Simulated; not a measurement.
# Charge states of C_Sn in SnO₂

C on a Sn site (C_Sn) in SnO₂ (P4₂/mnm), in a supercell of 72 atoms. The energies are r²SCAN results of an electronic-structure code. Formation energies are given with chemical potentials of the pure elements. For Sn that is the Sn-rich limit. Other conditions shift all charge states alike, by an amount that depends on the compounds of C too. The solid line is the lowest formation energy, dotted lines continue each charge state, and the slope is the charge.

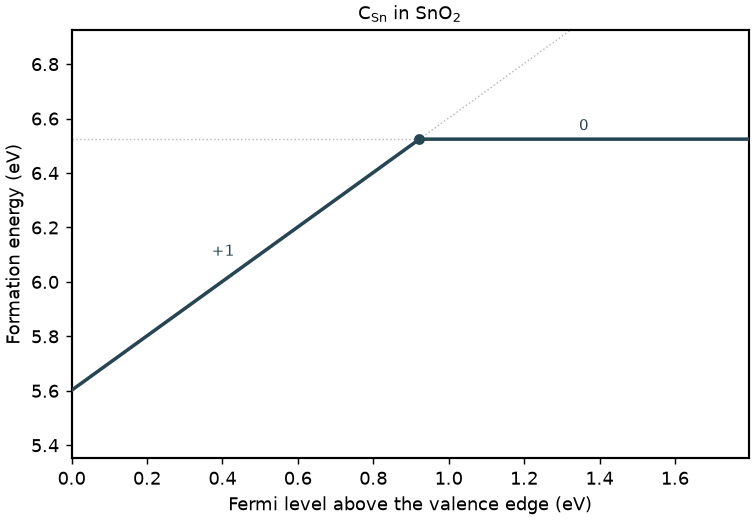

As the Fermi level rises through the gap, the lowest state goes +1 → 0. The transition level is ε(+1/0) = 0.92 eV above the valence edge.

```
charge state  formation energy at the valence edge (eV)  at the conduction edge (eV)
          +1                                       5.60                         7.40
           0                                       6.52                         6.52
```

Charge states from +1 to −1 were run. In charge state −1 carriers would sit in a band of the host, so it is left out. The corrections for finite cell size reach 0.17 eV. The gap is 1.80 eV in r²SCAN, as a rule still less than the measured one. C is taken from the pure element. If one of its compounds is more stable under these conditions, the defect costs more, by the same amount in every charge state.

Values given without a source come from calculations.

Wall times in the study that this comes from, which may hold more runs than are used here, all on 4 threads of Arm Neoverse V1, shared host:

| run | level | formula | atoms | charge | k-mesh | cutoff | runs | wall time |
| --- | --- | --- | --- | --- | --- | --- | --- | --- |
| relaxation of atoms | r2SCAN, spin-polarised | Sn23CO48 | 72 | -1 | 1×1×1 | 500 eV | 1 | 25 min |
| relaxation of atoms | r2SCAN | Sn23CO48 | 72 | 0 | 1×1×1 | 500 eV | 1 | 8.3 min |
| relaxation of atoms | r2SCAN, spin-polarised | Sn23CO48 | 72 | +1 | 1×1×1 | 500 eV | 1 | 22 min |
| relaxation of atoms and bands | r2SCAN | SnO2 | 6 | 0 | 2×2×3 | 500 eV | 1 | 7.3 s |
| SCF and fields at the nuclei, from a saved state | r2SCAN, spin-polarised | Sn23CO48 | 72 | -1 | 2×2×2 | 500 eV | 1 | 8.3 min |
| SCF, from a saved state | r2SCAN | Sn23CO48 | 72 | 0 | 2×2×2 | 500 eV | 3 | 3.4 to 3.6 min each |
| SCF and fields at the nuclei, from a saved state | r2SCAN, spin-polarised | Sn23CO48 | 72 | +1 | 2×2×2 | 500 eV | 1 | 9.2 min |
| SCF and bands | r2SCAN | SnO2 | 6 | 0 | 4×4×6 | 500 eV | 1 | 3.8 s |
| place-levels (post-processing) | r2SCAN | Sn23CO48 | 72 | 0 | – | – | 1 | 0.4 s |

Each time is that of one step. Some steps read the files of earlier runs, which need not all be listed here.
